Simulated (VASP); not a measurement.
## CaCl2: NMR shieldings

Aim: NMR shielding tensors and field gradients of CaCl2. The cell is of the fluorite type, one of the forms listed for this formula. The start is a computed cell from the Materials Project.

Calculated with VASP 6.6.1; LDA; plane waves and PAW (Ca_sv, Cl), in the first sound run; inputs show where later runs differ.

**1. The structure**

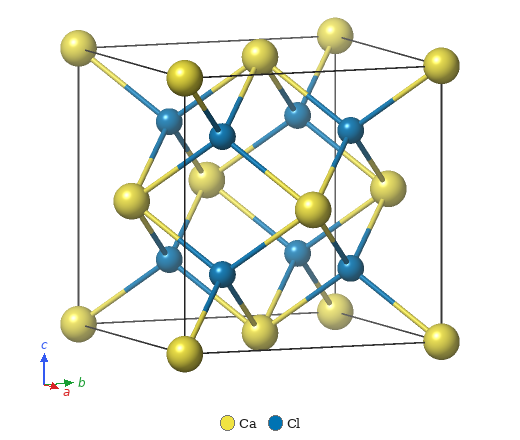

Start, viewed slightly off an axis; calcium yellow, chlorine blue. This picture shows the conventional cell, with its axes. Some periodic images of atoms are drawn too.

**2. Ground state**

A ground-state run shows first whether the cell has a gap, which the response steps need; its size sets how fine their mesh has to be.

INCAR reads:

```
SYSTEM = CaCl2
PREC = Accurate
ENCUT = 400
EDIFF = 1E-07
NELM = 100
ISMEAR = 0
SIGMA = 0.01
LREAL = .FALSE.
ALGO = Normal
GGA = CA
NBANDS = 18
LORBIT = 11
LWAVE = .FALSE.
LCHARG = .FALSE.
KPAR = 2
```

POSCAR reads:

```
CaCl2
1.0
    0.0000000000      3.3549712600      3.3549712600
    3.3549712600      0.0000000000      3.3549712600
    3.3549712600      3.3549712600      0.0000000000
Ca Cl
1 2
Direct
    0.0000000000      0.0000000000      0.0000000000
    0.7500000000      0.7500000000      0.7500000000
    0.2500000000      0.2500000000      0.2500000000
```

KPOINTS reads:

```
Automatic mesh
0
Gamma
5 5 5
0 0 0
```

The projector-augmented-wave data sets are Ca_sv and Cl (PBE family, release 64).

Launch:

```
> mpirun -np 2 vasp_std
```

What it wrote:

```text
[banner, memory and clock lines left out]
running    2 mpi-ranks, on    1 nodes
 distrk:  each k-point on    1 cores,    2 groups
 distr:  one band on    1 cores,    1 groups

 POSCAR found type information on POSCAR CaCl
 POSCAR found :  2 types and       3 ions
|                                                                             |
|               ----> ADVICE to this user running VASP <----                  |
|                                                                             |
|     You enforced a specific xc type in the INCAR file but a different       |
|     [... a line on the potential file left out ...]
|     I HOPE YOU KNOW WHAT YOU ARE DOING!                                     |
|                                                                             |

 LDA part: xc-table for (Slater(with rela. corr.)+CA(PZ))
 , standard interpolation
 POSCAR, INCAR and KPOINTS ok, starting setup
 FFT: planning ... GRIDC
 FFT: planning ... GRID_SOFT
 FFT: planning ... GRID
 WAVECAR not read
 entering main loop
       N       E                     dE             d eps       ncg     rms          rms(c)
DAV:   1     0.165399481003E+03    0.16540E+03   -0.10120E+04   360   0.101E+03
DAV:   2    -0.492273295036E+01   -0.17032E+03   -0.16829E+03   476   0.261E+02
DAV:   3    -0.138261804815E+02   -0.89034E+01   -0.88672E+01   414   0.611E+01
DAV:   4    -0.142764782053E+02   -0.45030E+00   -0.44964E+00   666   0.114E+01
DAV:   5    -0.142782254282E+02   -0.17472E-02   -0.17436E-02   464   0.824E-01    0.499E+00
DAV:   6    -0.140885107203E+02    0.18971E+00   -0.42559E-01   406   0.341E+00    0.292E+00
DAV:   7    -0.140669948599E+02    0.21516E-01   -0.11795E-01   502   0.205E+00    0.104E+00
DAV:   8    -0.140662214669E+02    0.77339E-03   -0.14294E-02   484   0.829E-01    0.135E-01
DAV:   9    -0.140665081657E+02   -0.28670E-03   -0.15157E-03   494   0.237E-01    0.642E-02
DAV:  10    -0.140665553957E+02   -0.47230E-04   -0.27642E-04   442   0.104E-01    0.124E-02
DAV:  11    -0.140665567377E+02   -0.13420E-05   -0.23734E-05   526   0.366E-02    0.719E-03
DAV:  12    -0.140665568996E+02   -0.16189E-06   -0.40972E-06   476   0.106E-02    0.244E-03
DAV:  13    -0.140665570015E+02   -0.10186E-06   -0.40066E-07   462   0.514E-03    0.880E-04
DAV:  14    -0.140665570069E+02   -0.54347E-08   -0.11585E-08   272   0.104E-03
   1 F= -.14066557E+02 E0= -.14066557E+02  d E =-.405620E-78
```

The job ended after 2.4 s (2 MPI ranks of Intel Xeon 6975P-C (Granite Rapids), shared host; peak memory 0.27 GiB).

The logs omit lines about the potential files and the build; timing stands in the text.

From OUTCAR (step 2):

```text
ion  position               nearest neighbor table
   1  0.000  0.000  0.000-   2 2.91   3 2.91   2 2.91   2 2.91   2 2.91   3 2.91   3 2.91   3 2.91

  LATTYP: Found a face centered cubic cell.
 ALAT       =     6.7099425200

 Subroutine GETGRP returns: Found 48 space group operations
 (whereof 48 operations were pure point group operations)

The static configuration has the point symmetry O_h .

 Found     10 irreducible k-points:

   k-points           NKPTS =     10   k-points in BZ     NKDIM =     10   number of bands    NBANDS=     18

   dimension x,y,z NGX =    32 NGY =   32 NGZ =   32
   dimension x,y,z NGXF=    64 NGYF=   64 NGZF=   64

   ENCUT  =  400.0 eV  29.40 Ry    5.42 a.u.   7.74  7.74  7.74*2*pi/ulx,y,z

   NELECT =      24.0000    total number of electrons

 k-points in reciprocal lattice and weights: Automatic mesh
   0.00000000  0.00000000  0.00000000       0.008
   0.20000000  0.00000000  0.00000000       0.064
   0.40000000  0.00000000  0.00000000       0.064
   0.20000000  0.20000000  0.00000000       0.048
   0.40000000  0.20000000  0.00000000       0.192
  -0.40000000  0.20000000  0.00000000       0.192
  -0.20000000  0.20000000  0.00000000       0.096
   0.40000000  0.40000000  0.00000000       0.048
  -0.40000000  0.40000000  0.00000000       0.096
  -0.40000000  0.40000000  0.20000000       0.192

 average (electrostatic) potential at core
       1 -46.7995       2 -92.8725       3 -92.8725

 E-fermi :   0.7702

 k-point     1 :       0.0000    0.0000    0.0000
  band No.  band energies     occupation
    ...
      8      -1.8244      2.00000
      9      -1.8244      2.00000
     10       0.2014      2.00000
     11       0.2014      2.00000
     12       0.2014      2.00000
     13       5.5604      0.00000
     14       5.7843      0.00000
     15       5.7843      0.00000
     16       8.1055      0.00000
     17       8.1055      0.00000
    ...

 k-point     2 :       0.2000    0.0000    0.0000
  band No.  band energies     occupation
    ...
      8      -1.6802      2.00000
      9      -1.6075      2.00000
     10      -0.3121      2.00000
     11      -0.0784      2.00000
     12      -0.0784      2.00000
     13       6.0225      0.00000
     14       6.0225      0.00000
     15       6.3895      0.00000
     16       7.2990      0.00000
     17       7.7791      0.00000
    ...

 k-point     3 :       0.4000    0.0000    0.0000
  band No.  band energies     occupation
    ...
      8      -1.3168      2.00000
      9      -1.2904      2.00000
     10      -0.9762      2.00000
     11      -0.6195      2.00000
     12      -0.6195      2.00000
     13       6.2166      0.00000
     14       6.2166      0.00000
     15       6.7248      0.00000
     16       7.7248      0.00000
     17       7.7248      0.00000
    ...

  Total       -1.6192740     -1.6192740     -1.6192740     -0.0000000      0.0000000      0.0000000
  in kB      -34.3506154    -34.3506154    -34.3506154     -0.0000000      0.0000000      0.0000000
  external PRESSURE =     -34.3506154 kB  Pullay stress =       0.0000000 kB

  energy-cutoff  :      400.00
  volume of cell :       75.53
      direct lattice vectors                 reciprocal lattice vectors
     0.000000000  3.354971260  3.354971260    -0.149032573  0.149032573  0.149032573
     3.354971260  0.000000000  3.354971260     0.149032573 -0.149032573  0.149032573
     3.354971260  3.354971260  0.000000000     0.149032573  0.149032573 -0.149032573

 POSITION                                       TOTAL-FORCE (eV/Angst)
 -----------------------------------------------------------------------------------
      0.00000      0.00000      0.00000         0.000000     -0.000000      0.000000
      5.03246      5.03246      5.03246         0.000000      0.000000      0.000000
      1.67749      1.67749      1.67749        -0.000000      0.000000     -0.000000
 -----------------------------------------------------------------------------------
    total drift:                                0.000000     -0.000000      0.000000

  FREE ENERGIE OF THE ION-ELECTRON SYSTEM (eV)
  ---------------------------------------------------
  free  energy   TOTEN  =       -14.0665570069 eV

  energy  without entropy=      -14.0665570069  energy(sigma->0) =      -14.06655701

 total charge
# of ion       s       p       d       tot
------------------------------------------
    1        2.017   5.834   0.189   8.040
    2        1.578   3.513   0.000   5.091
    3        1.578   3.513   0.000   5.091
--------------------------------------------------
tot          5.173  12.860   0.189  18.222

[... 3 further parts left out ...]
```

The gap is read on the k-mesh alone, so it is an upper bound where the band edges lie off the mesh. The PAW data sets were made with PBE, though LDA sets exist; this is a small mismatch.

This step gave:

```yaml
free_energy_toten: -14.07 eV
fermi_energy: 0.7702 eV
pressure: -3.435 GPa
gap_on_the_k_mesh: 4.747 eV
least_direct_gap_on_the_k_mesh: 4.980 eV
```

The cell has a gap of 4.75 eV on this mesh and a pressure of -3.4 GPa, which holds the misfit of the given cell and coordinates with this functional, and any error of cutoff, mesh and data sets.

(Part 1 of 3 ends here.)

[Lines on the potential files, build, host, timing and source positions are cut from VASP's logs without a mark.]

[Logs are printed without paths, hosts, clocks, repeated set-up lines and the standing remarks that a program may print on its own settings, such as how far it seeks lower states.]

[Hosts, paths, dates, database ids (printed as entryN), source tags and the programs' standing remarks are cut or masked in the printed files.]
